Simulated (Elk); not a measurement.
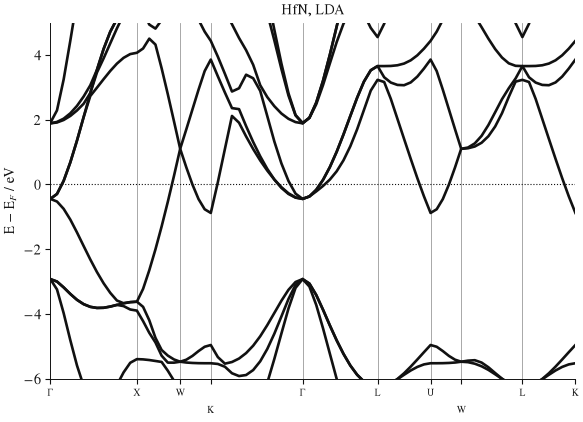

Band structure. Energies are counted from the Fermi level. The path runs straight from each named point to the next.

What lattice type does the k path imply?

Answer. A face-centred cubic lattice: the path Γ–X–W–K–Γ–L–U–W–L–K runs through the special points of its Brillouin zone.

System: rocksalt HfN, space group Fm-3m, 2 atoms in the primitive cell.

```cif
data_structure
_symmetry_space_group_name_H-M 'Fm-3m'
_symmetry_Int_Tables_number 225
_cell_length_a 4.5120
_cell_length_b 4.5120
_cell_length_c 4.5120
_cell_angle_alpha 90.000
_cell_angle_beta 90.000
_cell_angle_gamma 90.000
_cell_volume 91.86
loop_
_atom_site_label
_atom_site_type_symbol
_atom_site_symmetry_multiplicity
_atom_site_Wyckoff_symbol
_atom_site_fract_x
_atom_site_fract_y
_atom_site_fract_z
_atom_site_occupancy
Hf1 Hf 4 a 0.00000 0.00000 0.00000 1
N1 N 4 b 0.50000 0.00000 0.00000 1
```

Method: LDA, all-electron APW+lo, no spin polarisation, no spin-orbit coupling, 10×10×10 k mesh, Fermi-Dirac smearing of 0.05 eV (Elk 11.2.3 (patched build)).

Is there a gap at the Fermi level?

Answer. A metal: 3 bands cross the Fermi level along this path.

On which lines of the path do bands cross the Fermi level?

Answer. Bands cross the Fermi level on Γ–X, X–W, W–K, K–Γ, Γ–L, L–U, U–W and L–K, and not on W–L.

Spin-orbit coupling is left out, which matters for Hf. Bands are joined in order of energy, so crossings between the computed points show as kinks or gaps.

Run time: the LDA band structure behind this (2 atoms in its input) took 13 s of wall time on 4 threads of Arm Neoverse V1. The command was `OMP_NUM_THREADS=4 elk`. The host was shared, so the time is rough.
